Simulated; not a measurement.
# Run report: Al₂InGaN₄, geometry relaxation (part 1 of 2)

The run: geometry relaxation of Al₂InGaN₄ (16 atoms in the cell). Method and program: DFT LDA, scalar-relativistic, plane waves, PAW, no spin polarisation.

The structure derives from a Materials Project entry. It belongs to a series of runs on one base structure; here: 2 of 4 Ga sites taken by In, cell and atoms relaxed. Figures and captions count atoms from 1; the log counts them from 0 in places.

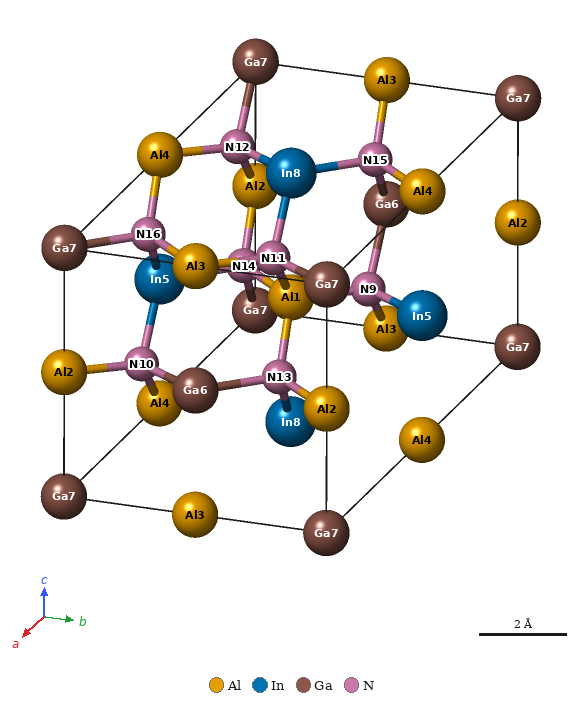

**Figure 1.** The structure as given in the input (ball-and-stick view of the cell of the calculation, seen at an oblique angle; atoms are numbered from 1 in the order of the input). An atom can appear more than once, as a periodic image. Near neighbours in the periodic cell (some may lie outside the picture): Al has 4 N at 1.89 Å; In has 4 N at 2.02 Å; Ga has 4 N at 2.02 Å; N has 2 Al at 1.89 Å, 1 Ga at 2.02 Å and 1 In at 2.02 Å.

**Input**
```yaml
crystal:
  lattice:
    - [-3.1913305821, 3.1913305821, -4.5225667769]
    - [-3.1913305821, -3.1913305821, 4.5225667769]
    - [3.1913305821, 3.1913305821, 4.5225667769]
  atoms:
    - { symbol: Al, position: [0.5, 0.5, 0.5] }
    - { symbol: Al, position: [0.0, 0.0, 0.5] }
    - { symbol: Al, position: [0.0, 0.5, 0.0] }
    - { symbol: Al, position: [0.5, 0.0, 0.0] }
    - { symbol: In, position: [0.5, 0.0, 0.5] }
    - { symbol: Ga, position: [1.0, 0.5, 0.5] }
    - { symbol: Ga, position: [1.0, 0.0, 0.0] }
    - { symbol: In, position: [0.5, 0.5, 0.0] }
    - { symbol: "N", position: [0.25, 0.6125275966, 0.3625275966] }
    - { symbol: "N", position: [0.75, 0.1125275966, 0.3625275966] }
    - { symbol: "N", position: [0.75, 0.6125275966, 0.8625275966] }
    - { symbol: "N", position: [0.25, 0.1125275966, 0.8625275966] }
    - { symbol: "N", position: [0.75, 0.6374724034, 0.3874724034] }
    - { symbol: "N", position: [0.25, 0.1374724034, 0.3874724034] }
    - { symbol: "N", position: [0.25, 0.6374724034, 0.8874724034] }
    - { symbol: "N", position: [0.75, 0.1374724034, 0.8874724034] }
basis:
  ecutwfc: 420
kpoints:
  mp_grid: { grid: [6, 6, 6] }
hamiltonian:
  xc: lda
scf:
  occupations: { method: gaussian, width: 0.02 }
output:
  forces: true
  stress: true
  eigenvalues: true
relax:
  adjacent_minimum: "off"
  f_tol: 0.015
  max_steps: 60
  cell: { stress_tol: 0.15 }
```

Machine: 2 threads of AMD EPYC (Zen 3), 32 GiB of memory available, shared host.

Launched with:
```bash
dft run input.yaml --threads 2 --pin off --max-ram 5120MiB --backend cpu --events-out ev --progress --plain --runs-dir out
```

**Log**
```
Engine: dft, x86_64-unknown-linux-gnu
Pseudopotentials: kind: paw
Pseudopotential: Al, paw, valence charge 3, recommended cutoff 420 eV (normal), Al.paw
Pseudopotential: In, paw, valence charge 13, recommended cutoff 420 eV (normal), In.paw
Pseudopotential: Ga, paw, valence charge 13, recommended cutoff 420 eV (normal), Ga.paw
Pseudopotential: N, paw, valence charge 5, recommended cutoff 420 eV (normal), N.paw
Functional definition: SPW92
  exchange = slater_x
  correlation = pw_c
Crystal: 16 atoms, lattice volume = 184.242 Å³
Basis set: ecut = 420 eV, 3655 PW (Γ)
Bands: 68, of which v1, the nominal top of the filled ones, is band 52 counted from 1 (51 counted from 0)
Symmetry: 16 space group operations
Space group: P-42m (ITA 111), of the structure as read, at distance tolerance 5.7e-5 Å
k-points: 30 of 216 (time reversal used)
Non-local potential: Al, projectors of the file, l = 0: 2, l = 1: 2, l = 2: 1
Non-local potential: In, projectors of the file, l = 0: 2, l = 1: 2, l = 2: 2, l = 3: 2
Non-local potential: Ga, projectors of the file, l = 0: 2, l = 1: 2, l = 2: 3, l = 3: 1
Non-local potential: N, projectors of the file, l = 0: 2, l = 1: 2, l = 2: 1
PAW form: soft (Blöchl's): semilocal exchange-correlation on the pseudo side does not see the compensation charge
PAW frozen core: Al, regenerated for the run's functional, and the local potential with it (the file was generated under x = pbe(κ = 0.804, μ = 0.2195149727645171), c = pbe(β = 0.06672455060314922))
PAW frozen core: In, regenerated for the run's functional, and the local potential with it (the file was generated under x = pbe(κ = 0.804, μ = 0.2195149727645171), c = pbe(β = 0.06672455060314922))
PAW frozen core: Ga, regenerated for the run's functional, and the local potential with it (the file was generated under x = pbe(κ = 0.804, μ = 0.2195149727645171), c = pbe(β = 0.06672455060314922))
PAW frozen core: N, regenerated for the run's functional, and the local potential with it (the file was generated under x = pbe(κ = 0.804, μ = 0.2195149727645171), c = pbe(β = 0.06672455060314922))
PAW one-centre angular grid: Al, 110 points (default); XC on 64 Gauss nodes
PAW one-centre angular grid: In, 590 points (default); XC on 64 Gauss nodes
PAW one-centre angular grid: Ga, 590 points (default); XC on 64 Gauss nodes
PAW one-centre angular grid: N, 110 points (default); XC on 64 Gauss nodes
Initial density: superposition of atomic densities (neutral atoms: chi_scale 0, normalization atom), corrected by the library's trained network
Initial wavefunctions: pseudopotential atomic-orbital guess
Functional: x = slater, c = lda
SCF iter   1: F=—  HF=-23384.059956 eV  |F-HF|=—  |Δ(HF+E_count)|=         —  Δρ=1.25e-2  dr2=2.93e-1  ethr=1.77e-3  ⟨swp⟩=6.9  Hψ=9087  notcnv=0  defer=72
preconditioner: auto → Resta (q_TF=auto, 2.480 Å⁻¹)  ε∞=4.4  [insulator: Δε(μ)=1.923 eV  Ē_g=15.064 eV  σ=0.020 eV  W_gap=1.00  n_scr=58 (ndim 8)  ℏωp=27.9 eV  f_vac=0.000  D(μ)=0.00/eV (n_scr^D=0)  ε∞_Penn≈4.4]
SCF iter   2: F=—  HF=-23383.978171 eV  |F-HF|=—  |Δ(HF+E_count)|=   8.18e-2  Δρ=3.81e-3  dr2=1.34e-2  ethr=2.81e-4  ⟨swp⟩=2.2  Hψ=3221  notcnv=0  defer=265
SCF iter   3: F=—  HF=-23383.973865 eV  |F-HF|=—  |Δ(HF+E_count)|=   4.31e-3  Δρ=1.50e-3  dr2=2.49e-3  ethr=1.28e-5  ⟨swp⟩=2.0  Hψ=3005  notcnv=0  defer=265
SCF iter   4: F=—  HF=-23383.972937 eV  |F-HF|=—  |Δ(HF+E_count)|=   9.27e-4  Δρ=2.47e-4  dr2=6.17e-5  ethr=2.39e-6  ⟨swp⟩=2.4  Hψ=2595  notcnv=0  defer=265
SCF iter   5: F=—  HF=-23383.973004 eV  |F-HF|=—  |Δ(HF+E_count)|=   6.69e-5  Δρ=8.65e-5  dr2=7.26e-6  ethr=5.94e-8  ⟨swp⟩=2.0  Hψ=3293  notcnv=0  defer=265
SCF iter   6: F=—  HF=-23383.972999 eV  |F-HF|=—  |Δ(HF+E_count)|=   4.93e-6  Δρ=3.39e-5  dr2=1.29e-6  ethr=6.98e-9  ⟨swp⟩=2.0  Hψ=3164  notcnv=0  defer=265
SCF iter   7: F=-23383.972999 eV  HF=-23383.972999 eV  |F-HF|=4.06e-9  |Δ(HF+E_count)|=   3.41e-8  Δρ=5.45e-6  dr2=4.42e-8  ethr=9.62e-11  ⟨swp⟩=12.1  Hψ=11027  notcnv=0
SCF 1 converged in 7 iterations: F = -23383.972999 eV  dr2 = 4.42e-8
  greatest PAW one-centre occupation: 0.996 electrons in one spin orbital (limit 2), on the Ga atom at site 6 (counted from 0), in its partial waves of l = 2
relax step   1: F+E_penalty+E_count = -23383.97299941 eV  Δ(F+E_penalty+E_count) = +0.000e0 eV  max|allowed force component| = 2.092e0 eV/Å  Δτ_max = 0.0000 Å  P = +2.181 GPa  Ω = 184.242 Å³  (7 SCF iters, dr2 threshold 1.00e-7 eV, accepted)
Crystal: 16 atoms, lattice volume = 185.758 Å³
Basis set: ecut = 420 eV, 3695 PW (Γ)
Initial density: handed on by an earlier stage of this run
Initial wavefunctions: those handed on with the density
iter 1 solved again at ethr=1.07e-4 eV; its pass at ethr=3.10e-3 eV (dr2=1.11e-1 eV) is discarded
SCF iter   1: F=—  HF=-23384.690485 eV  |F-HF|=—  |Δ(HF+E_count)|=         —  Δρ=7.18e-3  dr2=1.12e-1  ethr=1.07e-4  ⟨swp⟩=4.0  Hψ=9707  notcnv=0
preconditioner: auto → Resta (q_TF=auto, 2.477 Å⁻¹)  ε∞=4.4  [insulator: Δε(μ)=2.034 eV  Ē_g=15.028 eV  σ=0.020 eV  W_gap=1.00  n_scr=58 (ndim 8)  ℏωp=27.8 eV  f_vac=0.000  D(μ)=0.00/eV (n_scr^D=0)  ε∞_Penn≈4.4]
SCF iter   2: F=—  HF=-23384.659719 eV  |F-HF|=—  |Δ(HF+E_count)|=   3.08e-2  Δρ=3.22e-3  dr2=2.34e-2  ethr=1.07e-4  ⟨swp⟩=2.2  Hψ=2985  notcnv=0
SCF iter   3: F=—  HF=-23384.652502 eV  |F-HF|=—  |Δ(HF+E_count)|=   7.22e-3  Δρ=8.70e-4  dr2=1.20e-3  ethr=2.25e-5  ⟨swp⟩=3.1  Hψ=3604  notcnv=0
SCF iter   4: F=—  HF=-23384.652115 eV  |F-HF|=—  |Δ(HF+E_count)|=   3.87e-4  Δρ=2.70e-4  dr2=9.57e-5  ethr=1.16e-6  ⟨swp⟩=2.0  Hψ=3573  notcnv=0
SCF iter   5: F=—  HF=-23384.652089 eV  |F-HF|=—  |Δ(HF+E_count)|=   2.62e-5  Δρ=1.11e-4  dr2=1.44e-5  ethr=9.20e-8  ⟨swp⟩=2.2  Hψ=3278  notcnv=0
SCF iter   6: F=-23384.652083 eV  HF=-23384.652083 eV  |F-HF|=3.31e-8  |Δ(HF+E_count)|=   5.92e-6  Δρ=2.15e-5  dr2=6.93e-7  ethr=1.54e-9  ⟨swp⟩=6.0  Hψ=9848  notcnv=0
SCF 2 converged in 6 iterations: F = -23384.652083 eV  dr2 = 6.93e-7
relax step   2: F+E_penalty+E_count = -23384.65208338 eV  Δ(F+E_penalty+E_count) = -6.791e-1 eV  max|allowed force component| = 5.271e-1 eV/Å  Δτ_max = 0.0661 Å  P = -1.200 GPa  Ω = 185.758 Å³  energy of the carried Pulay correction = -5.667e-3 eV  (6 SCF iters, dr2 threshold 1.60e-6 eV, accepted)
Crystal: 16 atoms, lattice volume = 183.701 Å³
Basis set: ecut = 420 eV, 3623 PW (Γ)
iter 1 solved again at ethr=3.61e-5 eV; its pass at ethr=3.10e-3 eV (dr2=3.76e-2 eV) is discarded
SCF iter   1: F=—  HF=-23384.738413 eV  |F-HF|=—  |Δ(HF+E_count)|=         —  Δρ=4.07e-3  dr2=3.83e-2  ethr=3.61e-5  ⟨swp⟩=4.4  Hψ=9582  notcnv=0
preconditioner: auto → Resta (q_TF=auto, 2.481 Å⁻¹)  ε∞=4.4  [insulator: Δε(μ)=2.154 eV  Ē_g=15.113 eV  σ=0.020 eV  W_gap=1.00  n_scr=58 (ndim 8)  ℏωp=27.9 eV  f_vac=0.000  D(μ)=0.00/eV (n_scr^D=0)  ε∞_Penn≈4.4]
SCF iter   2: F=—  HF=-23384.727791 eV  |F-HF|=—  |Δ(HF+E_count)|=   1.06e-2  Δρ=1.55e-3  dr2=5.44e-3  ethr=3.61e-5  ⟨swp⟩=2.4  Hψ=3198  notcnv=0  defer=8
SCF iter   3: F=—  HF=-23384.726123 eV  |F-HF|=—  |Δ(HF+E_count)|=   1.67e-3  Δρ=4.91e-4  dr2=5.50e-4  ethr=5.23e-6  ⟨swp⟩=2.0  Hψ=3078  notcnv=0  defer=8
SCF iter   4: F=—  HF=-23384.726053 eV  |F-HF|=—  |Δ(HF+E_count)|=   6.93e-5  Δρ=1.34e-4  dr2=2.57e-5  ethr=5.29e-7  ⟨swp⟩=2.0  Hψ=3513  notcnv=0  defer=8
SCF iter   5: F=—  HF=-23384.726041 eV  |F-HF|=—  |Δ(HF+E_count)|=   1.20e-5  Δρ=7.38e-5  dr2=6.49e-6  ethr=2.47e-8  ⟨swp⟩=2.0  Hψ=3400  notcnv=0  defer=8
SCF iter   6: F=-23384.726040 eV  HF=-23384.726040 eV  |F-HF|=1.47e-7  |Δ(HF+E_count)|=   1.23e-6  Δρ=1.57e-5  dr2=3.89e-7  ethr=1.54e-9  ⟨swp⟩=5.9  Hψ=9700  notcnv=0
SCF 3 converged in 6 iterations: F = -23384.726040 eV  dr2 = 3.89e-7
relax step   3: F+E_penalty+E_count = -23384.72603988 eV  Δ(F+E_penalty+E_count) = -7.396e-2 eV  max|allowed force component| = 7.213e-2 eV/Å  Δτ_max = 0.0302 Å  P = +0.685 GPa  Ω = 183.701 Å³  energy of the carried Pulay correction = +2.035e-3 eV  (6 SCF iters, dr2 threshold 1.60e-6 eV, accepted)
Crystal: 16 atoms, lattice volume = 184.316 Å³
iter 1 solved again at ethr=1.48e-6 eV; its pass at ethr=3.10e-3 eV (dr2=1.54e-3 eV) is discarded
SCF iter   1: F=—  HF=-23384.727372 eV  |F-HF|=—  |Δ(HF+E_count)|=         —  Δρ=8.69e-4  dr2=1.65e-3  ethr=1.48e-6  ⟨swp⟩=3.5  Hψ=9056  notcnv=0
preconditioner: auto → Resta (q_TF=auto, 2.480 Å⁻¹)  ε∞=4.4  [insulator: Δε(μ)=2.096 eV  Ē_g=15.074 eV  σ=0.020 eV  W_gap=1.00  n_scr=58 (ndim 8)  ℏωp=27.9 eV  f_vac=0.000  D(μ)=0.00/eV (n_scr^D=0)  ε∞_Penn≈4.4]
SCF iter   2: F=—  HF=-23384.726918 eV  |F-HF|=—  |Δ(HF+E_count)|=   4.54e-4  Δρ=2.63e-4  dr2=1.31e-4  ethr=1.48e-6  ⟨swp⟩=2.0  Hψ=2737  notcnv=0
SCF iter   3: F=—  HF=-23384.726881 eV  |F-HF|=—  |Δ(HF+E_count)|=   3.64e-5  Δρ=1.12e-4  dr2=2.52e-5  ethr=1.26e-7  ⟨swp⟩=2.7  Hψ=3169  notcnv=0
SCF iter   4: F=-23384.726875 eV  HF=-23384.726875 eV  |F-HF|=4.80e-7  |Δ(HF+E_count)|=   6.08e-6  Δρ=2.12e-5  dr2=6.59e-7  ethr=1.54e-9  ⟨swp⟩=6.7  Hψ=10716  notcnv=0
SCF 4 converged in 4 iterations: F = -23384.726875 eV  dr2 = 6.59e-7
relax step   4: F+E_penalty+E_count = -23384.72687472 eV  Δ(F+E_penalty+E_count) = -8.348e-4 eV  max|allowed force component| = 1.005e-2 eV/Å  Δτ_max = 0.0042 Å  P = +0.045 GPa  Ω = 184.316 Å³  energy of the carried Pulay correction = -2.791e-4 eV  (4 SCF iters, dr2 threshold 1.60e-6 eV, accepted)
Initial wavefunctions: pseudopotential atomic-orbital guess (no wavefunctions were taken with the density)
iter 1 solved again at ethr=5.72e-8 eV; its pass at ethr=3.10e-3 eV (dr2=5.95e-5 eV) is discarded
SCF iter   1: F=—  HF=-23384.727356 eV  |F-HF|=—  |Δ(HF+E_count)|=         —  Δρ=6.14e-5  dr2=8.91e-7  ethr=5.72e-8  ⟨swp⟩=5.0  Hψ=15125  notcnv=0
preconditioner: auto → Resta (q_TF=auto, 2.480 Å⁻¹)  ε∞=4.4  [insulator: Δε(μ)=2.102 eV  Ē_g=15.077 eV  σ=0.020 eV  W_gap=1.00  n_scr=58 (ndim 8)  ℏωp=27.9 eV  f_vac=0.000  D(μ)=0.00/eV (n_scr^D=0)  ε∞_Penn≈4.4]
SCF iter   2: F=—  HF=-23384.727443 eV  |F-HF|=—  |Δ(HF+E_count)|=   8.67e-5  Δρ=3.19e-5  dr2=3.04e-7  ethr=8.57e-10  ⟨swp⟩=2.0  Hψ=2904  notcnv=0
SCF iter   3: F=—  HF=-23384.727444 eV  |F-HF|=—  |Δ(HF+E_count)|=   8.02e-7  Δρ=1.17e-5  dr2=6.91e-8  ethr=2.92e-10  ⟨swp⟩=2.0  Hψ=2405  notcnv=0
SCF iter   4: F=—  HF=-23384.727444 eV  |F-HF|=—  |Δ(HF+E_count)|=   9.37e-8  Δρ=2.35e-6  dr2=2.36e-9  ethr=6.65e-11  ⟨swp⟩=2.6  Hψ=3586  notcnv=0
SCF iter   5: F=-23384.727444 eV  HF=-23384.727444 eV  |F-HF|=1.09e-10  |Δ(HF+E_count)|=   4.52e-9  Δρ=7.37e-7  dr2=4.22e-10  ethr=1.38e-12  ⟨swp⟩=6.1  Hψ=6840  notcnv=0
SCF 5 converged in 5 iterations: F = -23384.727444 eV  dr2 = 4.22e-10
relax step   5: F+E_penalty+E_count = -23384.72744368 eV  Δ(F+E_penalty+E_count) = -5.690e-4 eV  max|allowed force component| = 9.933e-3 eV/Å  Δτ_max = 0.0000 Å  P = +0.044 GPa  Ω = 184.316 Å³  stress off target by 4.59e-2 GPa  SCF on the basis re-selected at this cell (its energy is not comparable with the rows above)  (5 SCF iters)
```

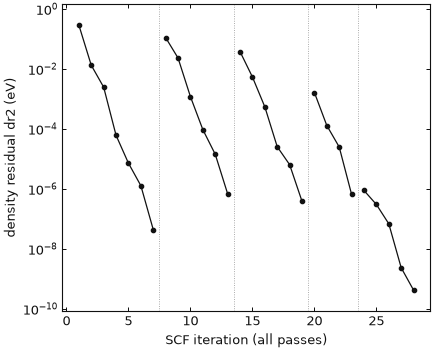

**Figure 2.** Convergence of the self-consistent field: density residual dr2 against the SCF iteration. The dotted lines part the SCF passes of the relaxation: geometry steps, rejected trials and re-solves on a re-selected basis. The 5 passes take 4 to 7 iterations each, 28 in all.

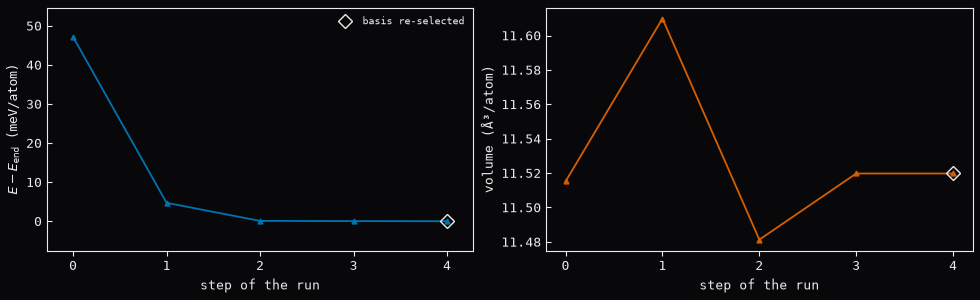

**Figure 3.** Progress of the relaxation, step by step (the first geometry is step 0 here and step 1 in the log).

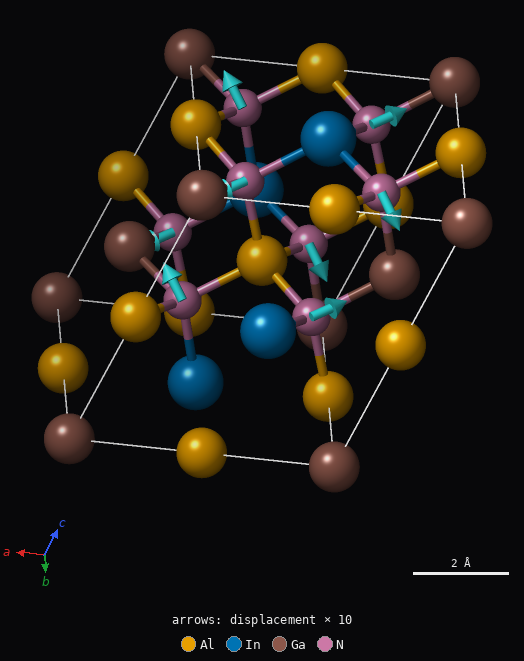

**Figure 4.** The starting structure with the displacements (without the part carried along by the change of the cell) as teal arrows, magnified 10 times (ball-and-stick view of the cell of the calculation, seen at an oblique angle). After 3 geometry steps the energy has fallen by 47.1 meV per atom. Largest force component: 2.1 eV/Å at the start, 0.0099 eV/Å at the end. The pressure goes from 2.18 to 0.04 GPa. The largest moves relative to the cell, 0.090 Å, are those of 8 atoms (N9, N10, N11, N12 and others). Al and Ga and In stay in place. The drawn cell changes at constant volume: a = b = c 6.389 → 6.384 Å (−0.1 %), α 89.9° → 90.2°, β 120.1° → 119.9°, γ 120.1° → 119.9°. Distances before and after: Ga6–N10 2.023 → 1.951 Å, In5–N10 2.023 → 2.093 Å. Among the angles that change: N10–Al4–N16 106.8° → 101.9°, N10–Al4–N15 106.8° → 111.5°, N9–In5–N10 104.1° → 107.6°. The space group stays P-42m (No. 111). A last SCF at the same geometry on a re-selected plane-wave basis shifts the energy by next to nothing (0.0 meV per atom). (Atoms are counted from 1 in the order of the input.)

Timing: the LDA cell relaxation behind this (16 atoms in its input) took 85 s of wall time on 2 threads of AMD EPYC 7R43 (Zen 3). The machine was shared, and the program was a development build.
